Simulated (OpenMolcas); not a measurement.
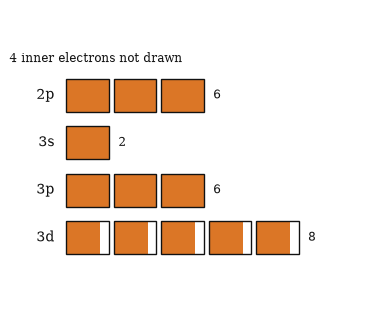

The outer shells of the leading configuration of the lowest level: a box for each of the 2l + 1 orbitals, shaded by the share of the shell that is filled, with the electron count at the right.

## Multiconfigurational calculation for Ni²⁺

System: Ni²⁺, among 3 point charges of −2.5 e at 1.66 Å, trigonal planar (D3h), whose field is part of the energies.
Method: state-averaged CASSCF, active space 8 electrons in the shell 3d, basis ANO-RCC-VDZP, DKH2 scalar Hamiltonian, spin-orbit coupling by RASSI with atomic mean-field integrals (OpenMolcas).

Summary:

- outcome: converged
- energy of the lowest spin-free term: −1523.10754 hartree
- energy of the lowest spin-orbit level: −1523.10850 hartree
- largest spread among components of a term: 0.1 cm⁻¹
- hardware: 1 thread of Arm Neoverse V1, 24 GiB of memory available, shared host
- wall time: 5.9 s

Remarks:

Without dynamic correlation the splittings between terms come out too large, often by 20 to 50 %. To bear in mind: point charges lack covalency, field too small at true ligand charges.

The input:
```
&GATEWAY
Coord
1

Ni 0.0 0.0 0.0
Basis=ANO-RCC-VDZP
Group=NoSym
NoMove
AngMom=0.0 0.0 0.0
AMFI
XField
3 Angstrom 0
1.660000 0.000000 0.000000 -2.500000
-0.830000 1.437602 0.000000 -2.500000
-0.830000 -1.437602 0.000000 -2.500000
&SEWARD
&RASSCF
FileOrb=start.orb
Symmetry=1
Spin=3
nActEl=8 0 0
Inactive=9
Ras2=5
CIRoot=10 10 1
SDav=10
CIMx=300
Iter=120 100
PrWF=0.3
OrbListing=Nothing
MaxOrb=0
>>> COPY $Project.JobIph JOB001
&RASSCF
FileOrb=start.orb
Symmetry=1
Spin=1
nActEl=8 0 0
Inactive=9
Ras2=5
CIRoot=15 15 1
SDav=15
CIMx=300
Iter=120 100
PrWF=0.3
OrbListing=Nothing
MaxOrb=0
>>> COPY $Project.JobIph JOB002
&RASSI
NrOfJobIphs=2 10 15
1 2 3 4 5 6 7 8 9 10
1 2 3 4 5 6 7 8 9 10 11 12 13 14 15
IphNames
JOB001
JOB002
EJob
SpinOrbit
DIPRint=1.0
SOCoupling=1000.0
Subsets=2
Property=9
'ANGMOM' 1 'ANGMOM' 2 'ANGMOM' 3 'MLTPL  1' 1 'MLTPL  1' 2 'MLTPL  1' 3
'AMFI' 1 'AMFI' 2 'AMFI' 3
SOProperty=3
'ANGMOM' 1 'ANGMOM' 2 'ANGMOM' 3
```

The file start.orb holds starting orbitals from an earlier step. A driver script formed the levels outside the program, from RASSI's spin-orbit matrix and the active-space energies, averaged over the components of each term or state.

Launched with:
```bash
OMP_NUM_THREADS=1 MOLCAS_MEM=1689 MOLCAS_PROJECT=a pymolcas a.inp > a.log  # once for each step of the input, in one work folder
```

Output (extracts):
```
--- SEWARD ---
Basis set label: NI.ANO-RCC...5S4P2D1F.

      Electronic valence basis set:
      ------------------
      Associated Effective Charge  28.000000 au
      Associated Actual Charge     28.000000 au
      Nuclear Model: Point charge

      Shell  nPrim  nBasis  Cartesian Spherical Contaminant
         s      21       5        X
         p      15       4        X
         d      10       2                 X
         f       6       1                 X
                  Relativistic Douglas-Kroll-Hess integrals:
                    - DKH order of Hamiltonian: 2
                    - DKH order of Properties : 0
                  Atomic mean-field integrals
--- RASSCF ---
Wave function specifications:
      -----------------------------

      Number of closed shell electrons          18
      Number of electrons in active shells       8
      Max number of holes in RAS1 space          0
      Max nr of electrons in RAS3 space          0
      Number of inactive orbitals                9
      Number of active orbitals                  5
      Number of secondary orbitals              20
      Spin quantum number                      1.0
      State symmetry                             1
Orbital specifications:
      -----------------------

      Symmetry species                           1
                                                 a
      Frozen orbitals                            0
      Inactive orbitals                          9
      Active orbitals                            5
      RAS1 orbitals                              0
      RAS2 orbitals                              5
      RAS3 orbitals                              0
      Secondary orbitals                        20
      Deleted orbitals                           0
      Number of basis functions                 34
      Number of CSFs                            10
      Number of root(s) required                10
      Iter CI   SX   CI       RASSCF       Energy    max ROT     max BLB   max BLB  Level Ln srch  Step   QN
          iter iter root      energy       change     param      element    value   shift minimum  type update
 Nr of preliminary CI iterations:   1
      Total energies have been shifted. Add                -1000.00 au
        1   1    9    0  -522.88738669    0.00E+00  -8.67E-02   10  23 1  3.72E-01*  0.30   0.00    SX    NO
        2   1    9    0  -522.97636804   -8.90E-02* -7.19E-02    9  22 1  2.32E-01*  0.54   0.00    SX    NO
        3   1    9    0  -523.00978401   -3.34E-02* -3.32E-02    8  21 1 -1.48E-01*  0.34   0.00    SX    NO
        4   1    9    0  -523.02136091   -1.16E-02* -4.23E-02    9  22 1  1.03E-01*  0.47   0.00    SX    NO
        5   1    9    0  -523.02735425   -5.99E-03*  1.08E-02    8  21 1 -8.56E-02*  0.35   0.62    QN   YES
        6   1    7    0  -523.03268404   -5.33E-03*  1.88E-02   12  15 1 -1.97E-02*  0.39   1.15    QN   YES
        7   1    8    0  -523.03345508   -7.71E-04*  2.23E-02   12  15 1 -1.27E-02*  0.39   2.25    LS   YES
        8   1    8    0  -523.03379277   -3.38E-04* -1.21E-02    7  20 1  1.31E-02*  0.39   1.05    QN   YES
        9   1    8    0  -523.03407247   -2.80E-04* -3.32E-02   12  16 1 -7.29E-03*  0.38   2.35    QN   YES
       10   1    8    0  -523.03446394   -3.91E-04* -3.64E-02    9  22 1 -8.02E-03*  0.37   1.45    QN   YES
       11   1    8    0  -523.03475363   -2.90E-04* -4.33E-02    9  22 1 -1.32E-02*  0.36   1.67    QN   YES
       12   1    8    0  -523.03506513   -3.12E-04* -1.97E-02    9  22 1 -1.22E-02*  0.35   1.48    QN   YES
       13   1    7    0  -523.03523173   -1.67E-04*  2.88E-03   12  25 1  4.05E-03*  0.35   1.32    QN   YES
       14   1    7    0  -523.03524922   -1.75E-05*  5.90E-04   10  18 1 -7.71E-04*  0.35   1.14    QN   YES
       15   1    7    0  -523.03525048   -1.26E-06* -3.90E-04   10  23 1 -2.68E-04*  0.35   1.40    QN   YES
       16   1    6    0  -523.03525070   -2.19E-07* -4.14E-05   14  27 1 -7.87E-05   0.35   1.09    QN   YES
       17   1    4    0  -523.03525070   -5.49E-09   1.05E-05   12  25 1 -1.63E-05   0.35   1.15    QN   YES
      Convergence after 17 iterations
       18   1    4    0  -523.03525070   -2.76E-10   1.05E-05   13  26 1  4.38E-06   0.35   1.15    QN   YES
      Natural orbitals and occupation numbers for root  1
      sym 1:   1.096560   1.903440   1.903440   2.000000   1.096560
      Natural orbitals and occupation numbers for root  2
      sym 1:   1.500000   1.500000   2.000000   1.500000   1.500000
      Natural orbitals and occupation numbers for root  3
      sym 1:   1.500000   1.500000   2.000000   1.500000   1.500000
::    RASSCF root number  1 Total energy:  -1523.10753771
::    RASSCF root number  2 Total energy:  -1523.09241389
::    RASSCF root number  3 Total energy:  -1523.09231944
::    RASSCF root number  4 Total energy:  -1523.06820736
::    RASSCF root number  5 Total energy:  -1523.06820732
::    RASSCF root number  6 Total energy:  -1523.05156255
::    RASSCF root number  7 Total energy:  -1523.05156255
::    RASSCF root number  8 Total energy:  -1522.98715219
::    RASSCF root number  9 Total energy:  -1522.91677205
::    RASSCF root number 10 Total energy:  -1522.91677200
--- RASSCF ---
Wave function specifications:
      -----------------------------

      Number of closed shell electrons          18
      Number of electrons in active shells       8
      Max number of holes in RAS1 space          0
      Max nr of electrons in RAS3 space          0
      Number of inactive orbitals                9
      Number of active orbitals                  5
      Number of secondary orbitals              20
      Spin quantum number                      0.0
      State symmetry                             1
Orbital specifications:
      -----------------------

      Symmetry species                           1
                                                 a
      Frozen orbitals                            0
      Inactive orbitals                          9
      Active orbitals                            5
      RAS1 orbitals                              0
      RAS2 orbitals                              5
      RAS3 orbitals                              0
      Secondary orbitals                        20
      Deleted orbitals                           0
      Number of basis functions                 34
      Number of CSFs                            15
      Number of root(s) required                15
      Iter CI   SX   CI       RASSCF       Energy    max ROT     max BLB   max BLB  Level Ln srch  Step   QN
          iter iter root      energy       change     param      element    value   shift minimum  type update
 Nr of preliminary CI iterations:   1
      Total energies have been shifted. Add                -1000.00 au
        1   1    8    0  -522.95298840    0.00E+00   4.08E-03   11  24 1 -1.20E-02*  0.37   0.00    SX    NO
        2   1    8    0  -522.95309075   -1.02E-04*  2.21E-03    7  22 1 -1.21E-02*  0.35   0.00    SX    NO
        3   1    8    0  -522.95311310   -2.23E-05*  2.88E-03    8  20 1  8.12E-03*  0.36   0.00    SX    NO
        4   1    8    0  -522.95312738   -1.43E-05*  1.98E-03    7  22 1 -8.28E-03*  0.35   0.00    SX    NO
        5   1    8    0  -522.95313764   -1.03E-05*  9.28E-04    8  20 1  7.15E-03*  0.36   0.53    LS   YES
        6   1    7    0  -522.95317705   -3.94E-05*  9.44E-04   12  16 1 -6.88E-04*  0.36   1.00    QN   YES
        7   1    7    0  -522.95317938   -2.33E-06* -5.98E-03   12  16 1 -5.81E-04*  0.36   2.50    QN   YES
        8   1    7    0  -522.95318659   -7.21E-06*  4.26E-04   14  17 1 -2.73E-04*  0.35   1.04    QN   YES
        9   1    6    0  -522.95318697   -3.81E-07*  5.70E-04   14  17 1 -1.66E-04*  0.35   2.34    LS   YES
       10   1    6    0  -522.95318716   -1.86E-07* -2.98E-04   12  15 1 -1.07E-04*  0.35   1.00    QN   YES
       11   1    5    0  -522.95318721   -4.98E-08* -5.28E-05   12  15 1 -4.88E-05   0.35   1.29    QN   YES
       12   1    5    0  -522.95318721   -6.61E-09   2.24E-05   12  15 1 -1.33E-05   0.35   1.28    QN   YES
      Convergence after 12 iterations
       13   1    5    0  -522.95318721   -9.40E-10   2.24E-05   11  24 1  5.53E-06   0.35   1.28    QN   YES
      Natural orbitals and occupation numbers for root  1
      sym 1:   1.000007   1.999999   2.000000   1.999999   0.999996
      Natural orbitals and occupation numbers for root  2
      sym 1:   1.000002   1.999999   2.000000   1.999999   1.000001
      Natural orbitals and occupation numbers for root  3
      sym 1:   1.142741   1.889031   1.936457   1.889032   1.142739
::    RASSCF root number  1 Total energy:  -1523.05059335
::    RASSCF root number  2 Total energy:  -1523.05059335
::    RASSCF root number  3 Total energy:  -1523.04474141
::    RASSCF root number  4 Total energy:  -1523.01390029
::    RASSCF root number  5 Total energy:  -1523.01390021
::    RASSCF root number  6 Total energy:  -1522.97910681
::    RASSCF root number  7 Total energy:  -1522.97910680
::    RASSCF root number  8 Total energy:  -1522.97718735
::    RASSCF root number  9 Total energy:  -1522.97667197
::    RASSCF root number 10 Total energy:  -1522.91441448
::    RASSCF root number 11 Total energy:  -1522.91441448
::    RASSCF root number 12 Total energy:  -1522.88111978
::    RASSCF root number 13 Total energy:  -1522.88111953
::    RASSCF root number 14 Total energy:  -1522.86078136
::    RASSCF root number 15 Total energy:  -1522.76015705
--- RASSI ---
SPIN-FREE ENERGIES:
  (Shifted by EMIN (a.u.) =      -1523.1075377068)

 SF State       Relative EMIN(au)   Rel lowest level(eV)    D:o, cm**(-1)      L_eff

     1             0.0000000000        0.0000000000              0.0000         2.2
     2             0.0151238132        0.4115399225           3319.2933         2.9
     3             0.0152182636        0.4141100480           3340.0228         2.9
     4             0.0393303509        1.0702333697           8632.0143         2.7
     5             0.0393303861        1.0702343273           8632.0220         2.7
     6             0.0559751603        1.5231617073          12285.1277         2.9
     7             0.0559751615        1.5231617409          12285.1279         2.9
    11             0.0569443556        1.5495348541          12497.8414         3.9
    12             0.0569443593        1.5495349562          12497.8423         3.9
    13             0.0627962943        1.7087742194          13782.1935         2.1
    14             0.0936374195        2.5480039893          20551.0381         2.1
    15             0.0936374938        2.5480060103          20551.0544         2.1
     8             0.1203855171        3.2758568052          26421.5670         2.1
    16             0.1284309009        3.4947828512          28187.3246         2.3
    17             0.1284309049        3.4947829578          28187.3255         2.3
    18             0.1303503601        3.5470139966          28608.5972         3.9
    19             0.1308657338        3.5610380297          28721.7087         3.9
     9             0.1907656580        5.1909980019          41868.2225         1.4
    10             0.1907657089        5.1909993881          41868.2336         1.4
    20             0.1931232297        5.2551507953          42385.6496         3.6
    21             0.1931232297        5.2551507953          42385.6496         3.6
    22             0.2264179221        6.1611455316          49692.9900         3.6
    23             0.2264181721        6.1611523336          49693.0449         3.6
    24             0.2467563481        6.7145822965          54156.7585         3.6
    25             0.3473806588        9.4527092820          76241.2420         0.6
     Dipole printing threshold changed to   1.00000000E+00

++ Dipole transition strengths (spin-free states):
   -----------------------------------------------
     for osc. strength at least  1.00000000E+00

  ( Max oscillator strength is only    2.1602078559586476E-004 )
--
Eigenvalues of complex Hamiltonian:
   -----------------------------------
  (Shifted by EMIN (a.u.) =      -1523.1075377068)

 SO State       Relative EMIN(au)   Rel lowest level(eV)    D:o, cm**(-1)     J-value

     1            -0.0009656114        0.0000000000              0.0000         2.7
     2            -0.0002576420        0.0192648279            155.3813         2.4
     3            -0.0002576416        0.0192648400            155.3814         2.4
     4             0.0101004649        0.3011232763           2428.7230         1.5
     5             0.0101004649        0.3011232757           2428.7230         1.5
     6             0.0149406763        0.4328321375           3491.0266         1.8
     7             0.0150345719        0.4353871681           3511.6343         1.8
     8             0.0197426424        0.5635002916           4544.9364         1.6
     9             0.0197426423        0.5635002905           4544.9364         1.6
    10             0.0371084309        1.0360474700           8356.2864         2.9
    11             0.0371084308        1.0360474686           8356.2864         2.9
    12             0.0387817636        1.0815811742           8723.5405         2.9
    13             0.0387817965        1.0815820677           8723.5477         2.9
    14             0.0409222313        1.1398262661           9193.3188         2.6
    15             0.0410516880        1.1433489615           9221.7313         2.7
    16             0.0527692497        1.4622000603          11793.4388         2.3
    17             0.0527692883        1.4622011097          11793.4473         2.3
    18             0.0564356979        1.5619691978          12598.1312         2.3
    19             0.0564356992        1.5619692345          12598.1315         2.3
    20             0.0571643567        1.5817970131          12758.0533         1.5
    21             0.0571643603        1.5817971115          12758.0541         1.5
    22             0.0593524757        1.6413387644          13238.2899         2.3
    23             0.0593524763        1.6413387814          13238.2901         2.3
    24             0.0637035885        1.7597385756          14193.2488         2.1
    25             0.0938467114        2.5799747369          20808.8996         2.0
    26             0.0938467838        2.5799767061          20808.9155         2.0
    27             0.1203495405        3.3011534565          26625.5982         2.4
    28             0.1207459189        3.3119394623          26712.5933         2.3
    29             0.1207459193        3.3119394726          26712.5933         2.3
    30             0.1284562293        3.5217476957          28404.8108         1.5
    31             0.1284562332        3.5217478014          28404.8116         1.5
    32             0.1304474287        3.5759309910          28841.8285         2.8
    33             0.1309622091        3.5899388798          28954.8098         2.8
    34             0.1883744606        5.1522058315          41555.3425         1.8
    35             0.1883744607        5.1522058327          41555.3425         1.8
    36             0.1908030140        5.2182901341          42088.3484         1.6
    37             0.1908030644        5.2182915064          42088.3594         1.6
    38             0.1921944496        5.2561530266          42393.7332         1.3
    39             0.1923368983        5.2600292542          42424.9971         1.4
    40             0.1942369583        5.3117325207          42842.0120         2.8
    41             0.1942369583        5.3117325215          42842.0120         2.8
Weights of the five most important spin-orbit-free states for each spin-orbit state.

 SO State  Total energy (au)           Spin-free states, spin, and weights
 -------------------------------------------------------------------------------------------------------
    1        -0.000966       1 1.0  0.9828   13 0.0  0.0084    4 1.0  0.0044    5 1.0  0.0044   25 0.0  0.0000
    2        -0.000258       1 1.0  0.9937    4 1.0  0.0059   15 0.0  0.0003   22 0.0  0.0000    6 1.0  0.0000
    3        -0.000258       1 1.0  0.9937    5 1.0  0.0059   14 0.0  0.0003   23 0.0  0.0000    7 1.0  0.0000
    4         0.010100       2 1.0  0.5026    3 1.0  0.4928   12 0.0  0.0047    7 1.0  0.0000   20 0.0  0.0000
    5         0.010100       2 1.0  0.5026    3 1.0  0.4928   11 0.0  0.0047    6 1.0  0.0000   21 0.0  0.0000
    6         0.014941       2 1.0  0.9956    7 1.0  0.0021    6 1.0  0.0021   19 0.0  0.0003    1 1.0  0.0000
    7         0.015035       3 1.0  0.9956    6 1.0  0.0021    7 1.0  0.0021   18 0.0  0.0003    1 1.0  0.0000
    8         0.019743       3 1.0  0.5023    2 1.0  0.4925    7 1.0  0.0042   16 0.0  0.0008   20 0.0  0.0002
    9         0.019743       3 1.0  0.5023    2 1.0  0.4925    6 1.0  0.0042   17 0.0  0.0008   21 0.0  0.0002
   10         0.037108       4 1.0  0.4876    5 1.0  0.4876    6 1.0  0.0240   17 0.0  0.0004    3 1.0  0.0002
   11         0.037108       4 1.0  0.4876    5 1.0  0.4876    7 1.0  0.0240   16 0.0  0.0004    3 1.0  0.0002
   12         0.038782       4 1.0  0.9706    7 1.0  0.0088    6 1.0  0.0088    1 1.0  0.0061   15 0.0  0.0053
```

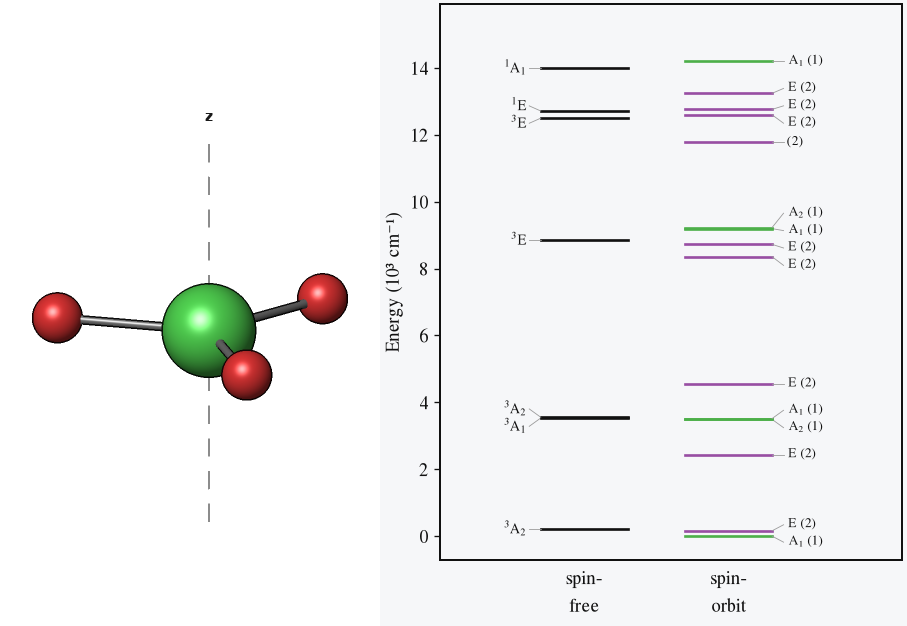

Ni²⁺ (3d⁸) among 3 point charges of −2.5 e at 1.66 Å, arranged as: trigonal planar (D3h), with its levels. Labels give the representation in O, Td, D4 or D3 as the site allows (double group for half-integer spin) where it could be assigned and, in brackets, the degeneracy; spin-free states, where drawn, share the zero of the spin-orbit levels. The ground level is A₁, non-degenerate, 99 % from states of spin multiplicity 3. The next level lies at 155 cm⁻¹ (E). The lowest spin-free state is ³A₂; of the same spin there follow at 3,320 cm⁻¹ (³A₁), 3,340 cm⁻¹ (³A₂) and 8,630 cm⁻¹ (³E) above it.
